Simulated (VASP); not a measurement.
# Electronic density of states of PtGe

PtGe in the orthorhombic space group Pnma; a = 5.690 Å, b = 3.703 Å and c = 6.044 Å. A SCAN calculation by VASP (7 × 11 × 7 k-points). The cell was relaxed with SCAN. Zero is the Fermi level.

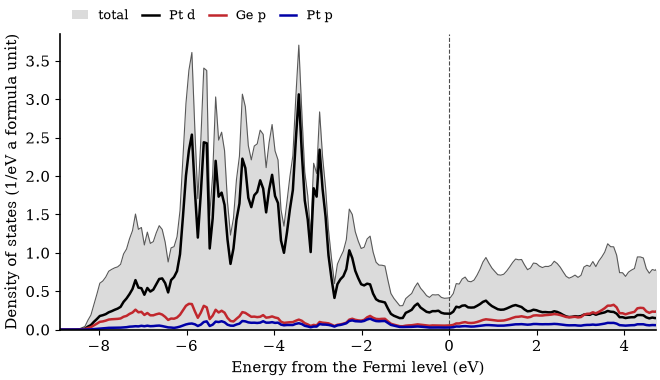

The density of states at the Fermi level is 0.41 per eV and formula unit. By $\gamma = \pi^2 k_B^2 N(E_F)/3$ this means an electronic heat capacity of 0.97 mJ/(mol K²) times the temperature, before electron–phonon coupling raises it. The filled states reach without a break from zero down to about −8.4 eV and hold 12 electrons a formula unit; taken together they are mostly Pt d (about 65 %). The run's other 12 electrons a formula unit lie deeper. The curves by orbital and the shares of the total count only what lies inside spheres round the atoms; the rest lies between them. Spin–orbit coupling is left out; with Pt in the crystal it would split and shift some of these bands.

Run time: 3.2 min on 4 MPI ranks of Intel Xeon 6975P-C (Granite Rapids), shared host (VASP, SCF and DOS, SCAN, GePt, 8 atoms, k-mesh 7×11×7, cutoff 410 eV).
